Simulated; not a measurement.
## Single-point calculation, with input and output: TiO (part 1 of 2)

- system: TiO (10 atoms in the cell)
- method: DFT PBEsol, scalar-relativistic, plane waves, PAW, spin-polarised

The structure derives from an entry of the Crystallography Open Database. Figures and captions count atoms from 1; the log counts them from 0 in places.

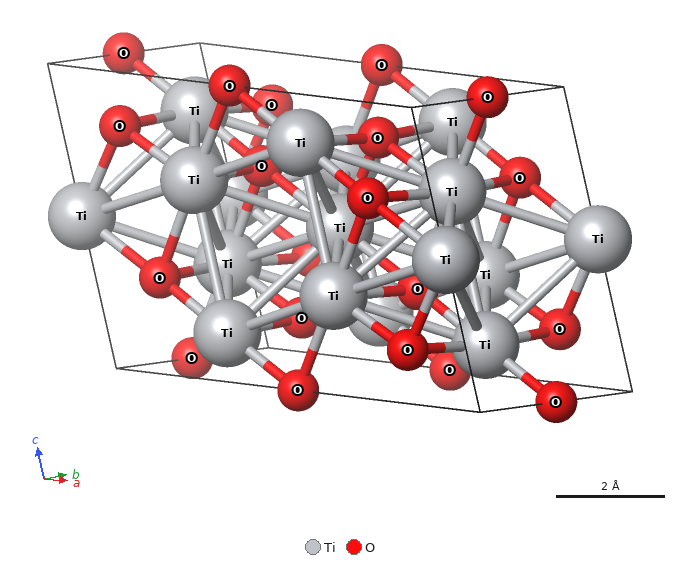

The structure (ball-and-stick view of the cell 2 times as large as that of the calculation, set on its symmetry axes, seen at an oblique angle). An atom can appear more than once, as a periodic image. Near neighbours in the periodic cell (some may lie outside the picture): Ti has 4 O at 2.03 to 2.23 Å and 10 Ti at 2.89 to 3.03 Å; Ti has 5 O at 1.95 to 2.17 Å and 9 Ti at 2.89 to 2.99 Å; Ti has 5 O at 2.07 to 2.11 Å and 10 Ti at 2.89 to 3.03 Å; O has 5 Ti at 1.95 to 2.23 Å; O has 4 Ti at 2.04 to 2.07 Å.

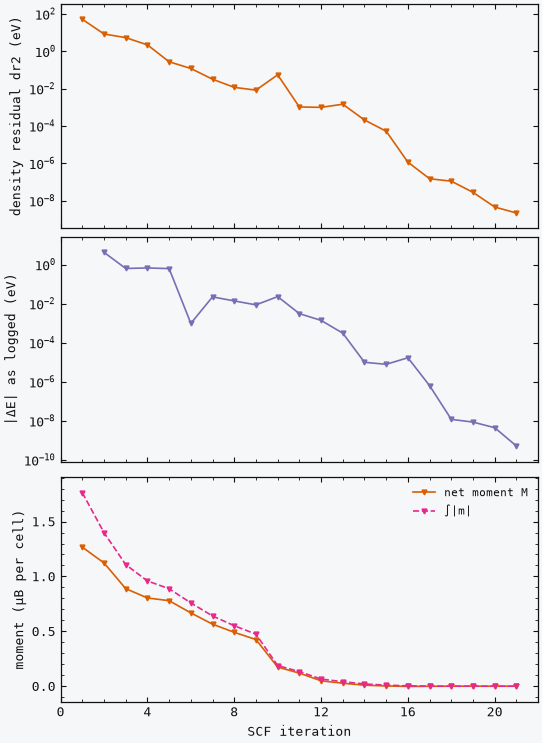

Convergence of the self-consistent field: density residual dr2, size of the energy change and magnetic moment against the SCF iteration. The residual comes down, with one marked jump up, by a factor of about 7, at step 10. The net moment goes from 1.3 to 0.0 μB per cell, and ∫|m| falls to zero.

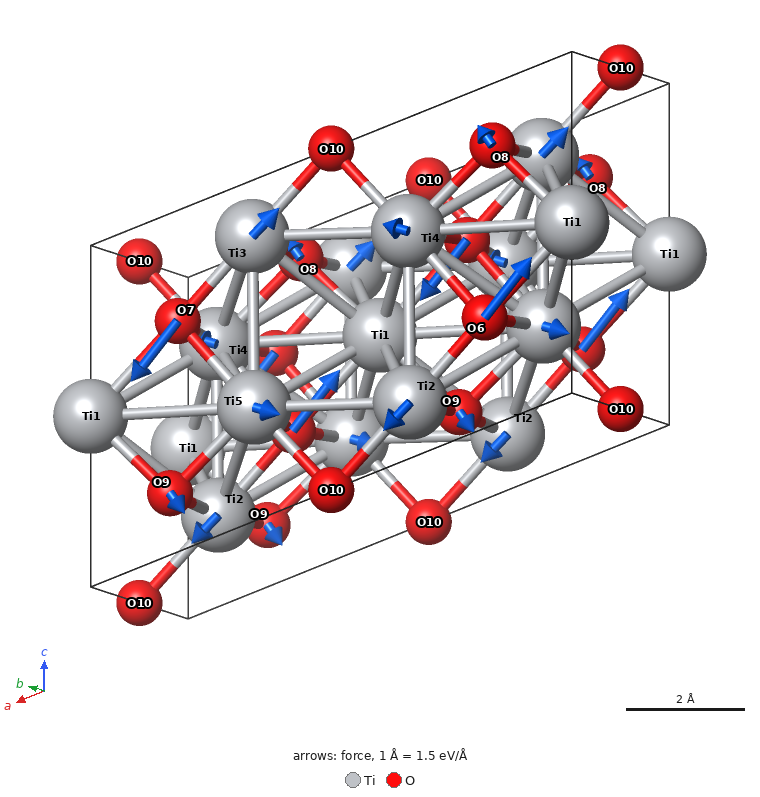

Forces on the atoms as blue arrows (ball-and-stick view of the cell 2 times as large as that of the calculation, set on its symmetry axes, seen at an oblique angle; atoms are numbered from 1 in the order of the input). The largest act on O6, O7 (1.99 eV/Å); Ti2, Ti3 (1.03 eV/Å); Ti4, Ti5 (0.76 eV/Å); O8, O9 (0.69 eV/Å). The geometry is not a stationary point of this energy.

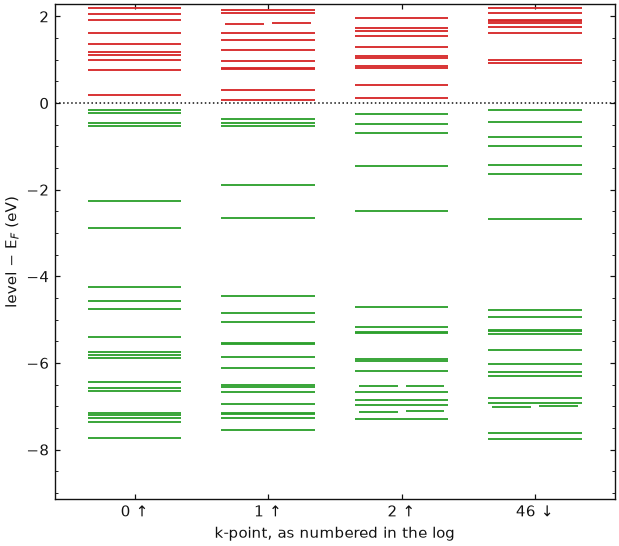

Kohn–Sham levels near the Fermi level (dotted) at the few k-points that the log prints; levels within 0.02 eV of each other stand side by side. The system is metallic on the full mesh.

The input that produced these results follows, with the program's output.

Input:
```yaml
crystal:
  lattice:
    - [4.67, -2.071, 0.0]
    - [4.67, 2.071, 0.0]
    - [-1.7635559969, 0.0, 5.5830901162]
  atoms:
    - { symbol: Ti, position: [0.0, 0.0, 0.5], spin: 1.0 }
    - { symbol: Ti, position: [0.336, 0.336, 0.164], spin: 1.0 }
    - { symbol: Ti, position: [0.664, 0.664, 0.836], spin: 1.0 }
    - { symbol: Ti, position: [0.34, 0.34, 0.6666], spin: 1.0 }
    - { symbol: Ti, position: [0.66, 0.66, 0.3334], spin: 1.0 }
    - { symbol: O, position: [0.181, 0.181, 0.324] }
    - { symbol: O, position: [0.819, 0.819, 0.676] }
    - { symbol: O, position: [0.165, 0.165, 0.819] }
    - { symbol: O, position: [0.835, 0.835, 0.181] }
    - { symbol: O, position: [0.5, 0.5, 0.0] }
basis:
  ecutwfc: 420
kpoints:
  mp_grid: { grid: [6, 6, 4] }
hamiltonian:
  xc: pbesol
scf:
  occupations: { method: gaussian, width: 0.1 }
  lower_state_search: "off"
output:
  forces: true
  stress: true
  eigenvalues: true
  populations: true
magnetization:
  spin_polarized: true
```

Launched with:
```bash
dft run input.yaml --threads 2 --pin off --max-ram 5120MiB --backend cpu --events-out ev --progress --plain --runs-dir out
```

Log:
```
Engine: dft, aarch64-unknown-linux-gnu
Pseudopotentials: kind: paw
Pseudopotential: Ti, paw, valence charge 12, recommended cutoff 420 eV (normal), Ti.paw
Pseudopotential: O, paw, valence charge 6, recommended cutoff 420 eV (normal), O.paw
Functional definition: PBEsol
  exchange = pbesol_x
  correlation = pbesol_c
Crystal: 10 atoms, lattice volume = 107.994 Å³
Basis set: ecut = 420 eV, 2097 PW (Γ), exchange–correlation on 72×72×80 points (8 copies of the dense FFT grid, shifted against one another)
Bands: 58, of which v1, the nominal top of the filled ones, is band 45 counted from 1 (44 counted from 0)
Symmetry: 4 space group operations
Space group: C2/m (ITA 12), of the structure as read, at distance tolerance 4.8e-5 Å
Magnetic group: BNS 12.58 (UNI 65), of the structure as read, at distance tolerance 4.8e-5 Å
k-points: 47 of 144
Non-local potential: Ti, projectors of the file, l = 0: 3, l = 1: 2, l = 2: 3, l = 3: 1
Non-local potential: O, projectors of the file, l = 0: 2, l = 1: 2, l = 2: 1
PAW form: soft (Blöchl's): semilocal exchange-correlation on the pseudo side does not see the compensation charge
PAW frozen core: Ti, regenerated for the run's functional, and the local potential with it (the file was generated under x = pbe(κ = 0.804, μ = 0.2195149727645171), c = pbe(β = 0.06672455060314922))
PAW frozen core: O, regenerated for the run's functional, and the local potential with it (the file was generated under x = pbe(κ = 0.804, μ = 0.2195149727645171), c = pbe(β = 0.06672455060314922))
PAW one-centre angular grid: Ti, 590 points (default); XC on 64 Gauss nodes
PAW one-centre angular grid: O, 110 points (default); XC on 64 Gauss nodes
Initial density: superposition of atomic densities (chi_scale 0.1, normalization cell, long waves kept (reshape's long-wave potential 0.20 eV rms))
Starting moments: Σ|m| = 5 μB on 5 of 10 sites
Initial wavefunctions: pseudopotential atomic-orbital guess
Functional: x = pbesol(κ = 0.804, μ = 0.12345679012345678), c = pbesol(β = 0.046)
```

Cost: the PBEsol single point behind this (10 atoms in its input) took 41 s on 2 threads of Arm Neoverse V2, with a peak memory of 0.67 GiB. The host was shared with other jobs. The program was a development build.
